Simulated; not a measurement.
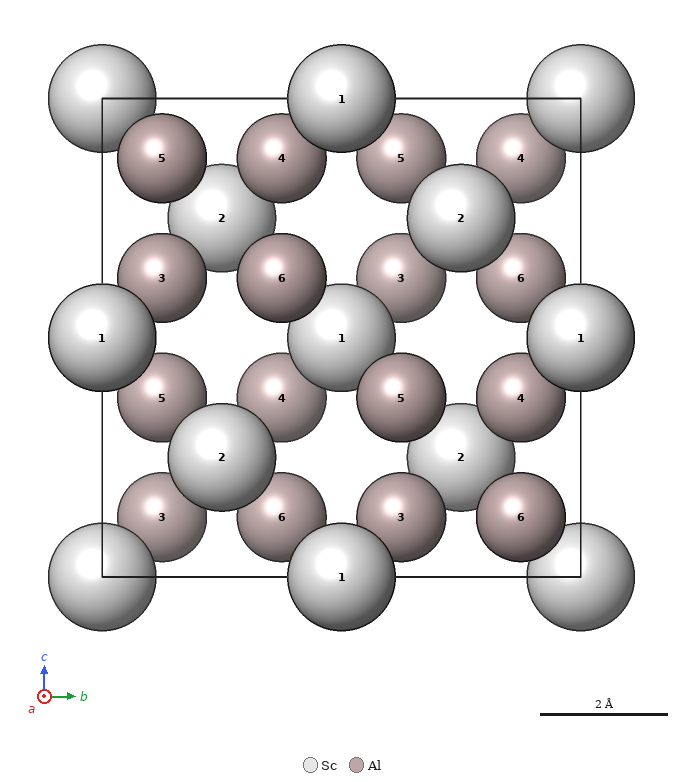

**Figure 1.** The input geometry (spheres-only view of the cell 4 times as large as that of the calculation, set on its symmetry axes, along the a axis; atoms are numbered from 1 in the order of the input). An atom can appear more than once, as a periodic image.

**Single-point calculation, with input and output: ScAl2**

System: ScAl2 (6 atoms in the cell).
Method: DFT PBEsol, scalar-relativistic, plane waves, PAW, no spin polarisation.

The structure derives from a Materials Project entry. It belongs to a series of runs on one base structure; here: mixing beta: 1.0. Figures and captions count atoms from 1; the log counts them from 0 in places.

The input:
```yaml
crystal:
  lattice:
    - [0.0, 3.7776526849, 3.7776526849]
    - [3.7776526849, 0.0, 3.7776526849]
    - [3.7776526849, 3.7776526849, 0.0]
  atoms:
    - { symbol: Sc, position: [0.5, 0.5, 0.5] }
    - { symbol: Sc, position: [0.75, 0.75, 0.75] }
    - { symbol: Al, position: [0.125, 0.125, 0.125] }
    - { symbol: Al, position: [0.625, 0.125, 0.125] }
    - { symbol: Al, position: [0.125, 0.625, 0.125] }
    - { symbol: Al, position: [0.125, 0.125, 0.625] }
basis:
  ecutwfc: 420
kpoints:
  mp_grid: { grid: [8, 8, 8] }
hamiltonian:
  xc: pbesol
scf:
  occupations: { method: gaussian, width: 0.1 }
  mixing: { beta: 1.0 }
  max_iter: 120
  lower_state_search: "off"
  initial_density: { chi_scale: 0, normalization: atom }
output:
  forces: true
  stress: true
  eigenvalues: true
```

Run on 1 thread of Intel Xeon @ 2.50GHz (Skylake/Cascade Lake), 192 GiB of memory available, shared host.

Launched with:
```bash
dft run input.yaml --threads 1 --pin off --max-ram 2560MiB --backend cpu --events-out ev --progress --plain --runs-dir out
```

Output:
```
Engine: dft, x86_64-unknown-linux-gnu
Pseudopotentials: kind: paw
Pseudopotential: Sc, paw, valence charge 11, recommended cutoff 420 eV (normal), Sc.paw
Pseudopotential: Al, paw, valence charge 3, recommended cutoff 420 eV (normal), Al.paw
Functional definition: PBEsol
  exchange = pbesol_x
  correlation = pbesol_c
Crystal: 6 atoms, lattice volume = 107.819 Å³
Basis set: ecut = 420 eV, 2085 PW (Γ), exchange–correlation on 72×72×72 points (8 copies of the dense FFT grid, shifted against one another)
Bands: 23, of which v1, the nominal top of the filled ones, is band 17 counted from 1 (16 counted from 0)
Symmetry: 48 space group operations
Space group: Fd-3m (ITA 227), of the structure as read, at distance tolerance 4.8e-5 Å
k-points: 29 of 512
Non-local potential: Sc, projectors of the file, l = 0: 3, l = 1: 2, l = 2: 3, l = 3: 1
Non-local potential: Al, projectors of the file, l = 0: 2, l = 1: 2, l = 2: 1
PAW form: soft (Blöchl's): semilocal exchange-correlation on the pseudo side does not see the compensation charge
PAW frozen core: Sc, regenerated for the run's functional, and the local potential with it (the file was generated under x = pbe(κ = 0.804, μ = 0.2195149727645171), c = pbe(β = 0.06672455060314922))
PAW frozen core: Al, regenerated for the run's functional, and the local potential with it (the file was generated under x = pbe(κ = 0.804, μ = 0.2195149727645171), c = pbe(β = 0.06672455060314922))
PAW one-centre angular grid: Sc, 590 points (default); XC on 64 Gauss nodes
PAW one-centre angular grid: Al, 110 points (default); XC on 64 Gauss nodes
Initial density: superposition of atomic densities (neutral atoms: chi_scale 0, normalization atom)
Initial wavefunctions: pseudopotential atomic-orbital guess
Functional: x = pbesol(κ = 0.804, μ = 0.12345679012345678), c = pbesol(β = 0.046)
SCF iter   1: F=—  HF=-6324.329767 eV  |F-HF|=—  |Δ(HF+E_count)|=         —  Δρ=2.89e-2  dr2=1.37e0  ethr=3.10e-3  ⟨swp⟩=6.2  Hψ=3572  notcnv=0
preconditioner: auto → Kerker (q_TF=auto, 2.251 Å⁻¹)  [metal: Δε(μ)=0.055 eV  Ē_g=5.301 eV  σ=0.100 eV  W_gap=0.28  n_scr=14 (ndim 8)  ℏωp=15.2 eV  f_vac=0.000  D(μ)=4.31/eV (n_scr^D=26)]
SCF iter   2: F=—  HF=-6324.016534 eV  |F-HF|=—  |Δ(HF+E_count)|=   3.13e-1  Δρ=2.01e-2  dr2=6.72e-1  ethr=3.10e-3  ⟨swp⟩=3.0  Hψ=1588  notcnv=0  defer=31
SCF iter   3: F=—  HF=-6323.891529 eV  |F-HF|=—  |Δ(HF+E_count)|=   1.25e-1  Δρ=5.87e-3  dr2=4.51e-2  ethr=1.98e-3  ⟨swp⟩=4.1  Hψ=1326  notcnv=0  defer=31
SCF iter   4: F=—  HF=-6323.874101 eV  |F-HF|=—  |Δ(HF+E_count)|=   1.74e-2  Δρ=8.67e-4  dr2=8.73e-4  ethr=1.33e-4  ⟨swp⟩=3.0  Hψ=1413  notcnv=0  defer=30
SCF iter   5: F=—  HF=-6323.873579 eV  |F-HF|=—  |Δ(HF+E_count)|=   5.22e-4  Δρ=8.14e-5  dr2=6.11e-6  ethr=2.57e-6  ⟨swp⟩=1.9  Hψ=730  notcnv=0  defer=30
SCF iter   6: F=—  HF=-6323.873606 eV  |F-HF|=—  |Δ(HF+E_count)|=   2.64e-5  Δρ=1.36e-5  dr2=2.51e-7  ethr=1.80e-8  ⟨swp⟩=1.9  Hψ=779  notcnv=0  defer=30
SCF iter   7: F=-6323.873605 eV  HF=-6323.873605 eV  |F-HF|=8.65e-9  |Δ(HF+E_count)|=   3.15e-8  Δρ=2.40e-6  dr2=1.22e-8  ethr=2.94e-10  ⟨swp⟩=9.4  Hψ=2782  notcnv=0
SCF 1 converged in 7 iterations: F = -6323.873605 eV  dr2 = 1.22e-8
  greatest PAW one-centre occupation: 0.998 electrons in one spin orbital (limit 2), on the Sc atom at site 1 (counted from 0), in its partial waves of l = 0
```

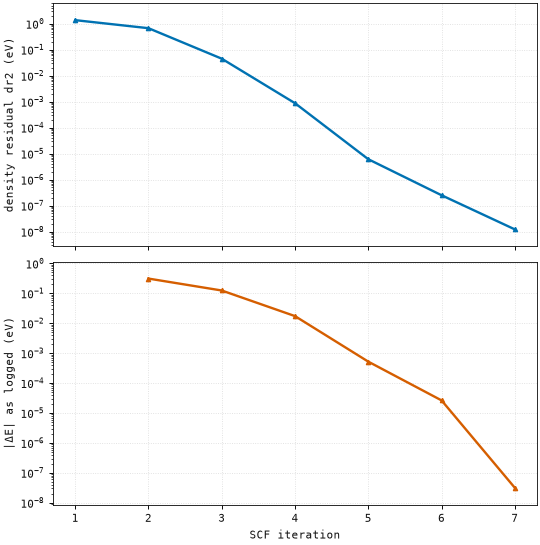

**Figure 2.** Convergence of the self-consistent field: density residual dr2 and size of the energy change against the SCF iteration. The residual falls at every step.

```
SCF converged after 7 iterations
Free energy (F): -6323.873605 eV
Harris-Foulkes:  -6323.873605 eV  (|F-HF|=8.65e-9)
Internal energy: -6323.848113 eV  (E = F + TS)
E sigma→0 (E₀):  -6323.860859 eV
Entropy (-TS):   -0.025492 eV (-4.249 meV/atom)
Fermi energy:    8.948927 eV
--- Per-component energies (eV) ---
  E_band       = -287.524166
  E_kinetic    = 616.493063
  E_local      = -1952.345774  (includes V_loc(G=0)·N_el)
  E_nonlocal   = 209.822718
  E_hartree    = 730.887454
  E_xc         = -366.017615
  E_vxc        = -375.953861  (∫ρ·V_xc dr)
  E_paw        = -3683.942304  (= ΣΔE_a)
  E_vpaw       = -247.319256  (= ΣTr[D̂ρ^β])
  E_aug_tail   = 0.000010  (compensation charges beyond the density's cutoff)
  E_ewald      = -1879.080273
  E_core_change = 0.334606  (= ΣΔE_core)
  E_smearing   = -0.025492  (= −TS)
  E_closure    = -0.000000  (closes the sum)
  Σ components = -6323.873605   (vs F -6323.873605, Δ=0.00e0)
--- Forces (eV/Å), atoms counted from 1 ---
  atom   1  Sc     0.00000000     0.00000000    -0.00000000
  atom   2  Sc    -0.00000000     0.00000000    -0.00000000
  atom   3  Al    -0.00000000     0.00000000     0.00000000
  atom   4  Al     0.00000000     0.00000000    -0.00000000
  atom   5  Al    -0.00000000    -0.00000000     0.00000000
  atom   6  Al    -0.00000000     0.00000000    -0.00000000
  max |Σ_I F_I| component: 1.50e-17 eV/Å
--- Stress (GPa, compression-positive) ---
       -1.032085       0.000000       0.000000
        0.000000      -1.032085       0.000000
        0.000000       0.000000      -1.032085
  P = ⅓ Tr σ = -1.0321 GPa (-10.321 kbar)
--- Band table (eV; the first three rows and the last of 29) ---
  k-point 0: bands = ["-40.1693", "-40.1291", "-18.9442", "-18.9442", "-18.9442", "-18.8348", "-18.8348", "-18.8348", "-0.7077", "4.9855", "6.4471", "6.4471", "6.4471", "6.5398", "6.5398", "6.5398", "7.2645", "7.2645", "9.2892", "11.0688", "11.0688", "11.0688", "11.7410"]
  k-point 1: bands = ["-40.1682", "-40.1303", "-18.9463", "-18.9463", "-18.9442", "-18.8355", "-18.8328", "-18.8328", "-0.5931", "4.4564", "5.8473", "6.0519", "6.0519", "6.7743", "6.7743", "7.4760", "7.5556", "7.5556", "9.7314", "10.7665", "11.0895", "11.0895", "11.6841"]
  k-point 2: bands = ["-40.1651", "-40.1333", "-18.9510", "-18.9510", "-18.9443", "-18.8368", "-18.8282", "-18.8282", "-0.2621", "3.4285", "5.5077", "5.6671", "5.6671", "6.9280", "6.9280", "8.1177", "8.1177", "8.4667", "10.0252", "10.7629", "11.1275", "11.1275", "11.4617"]
  k-point 28: bands = ["-40.1492", "-40.1492", "-18.9708", "-18.9708", "-18.8908", "-18.8908", "-18.8101", "-18.8101", "1.4865", "1.4865", "3.9984", "3.9984", "7.4055", "7.4055", "7.4446", "7.4446", "9.3982", "9.3982", "10.0150", "10.0150", "10.8362", "10.8362", "12.2148"]
```

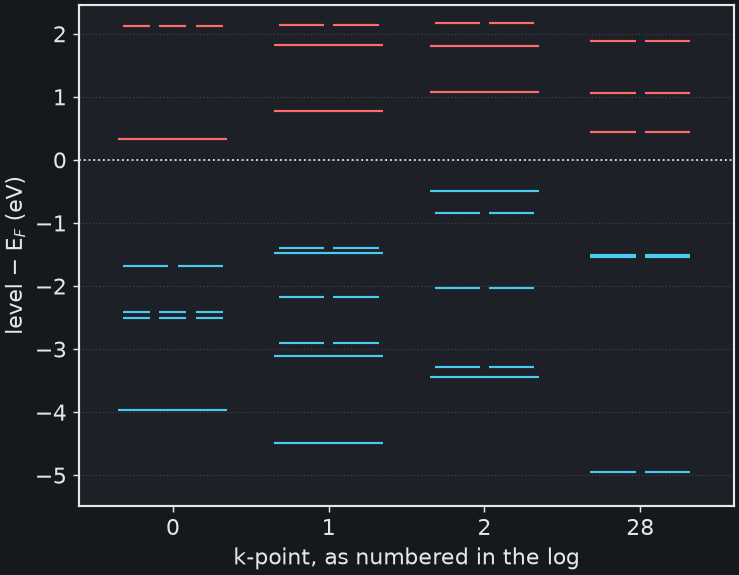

**Figure 3.** Kohn–Sham levels near the Fermi level (dotted) at the few k-points that the log prints; levels within 0.02 eV of each other stand side by side. The system is metallic on the full mesh.

Key numbers:

| quantity | value |
| --- | --- |
| outcome | converged |
| space group (tolerance 0.01 Å) | Fd-3m (227) |
| electrons treated | 34 |
| free energy | −6323.8736 eV |
| Fermi energy | 8.949 eV |
| gap on the k-point mesh | none (metallic) |
| pressure | −1.03 GPa |
| largest force (length of the vector) | under 0.001 eV/Å |
| wall time | 6.1 s |
| peak memory | 0.41 GiB |
